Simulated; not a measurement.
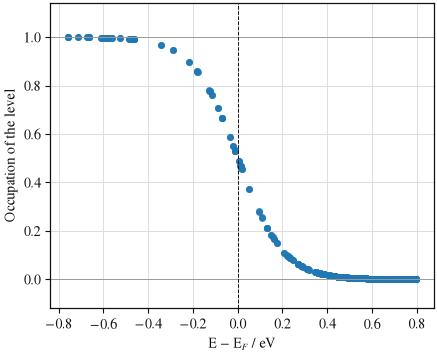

Occupations of the one-electron levels of the k mesh against their energy, from a run on CeRh2, space group Fd-3m (No. 227), 6 atoms in the cell, with the program.

### Which smearing scheme was used (Fermi-Dirac, Gaussian, Methfessel-Paxton or cold), and about what width?

Fermi-Dirac smearing with a width of 0.1 eV. The occupations stay between 0 and 1 and have long exponential tails; the slope at the Fermi level is 1/(4 × width).

The run behind this (6 atoms in its input) took 22 s of wall time on one thread (processor not recorded). The program was a development build.
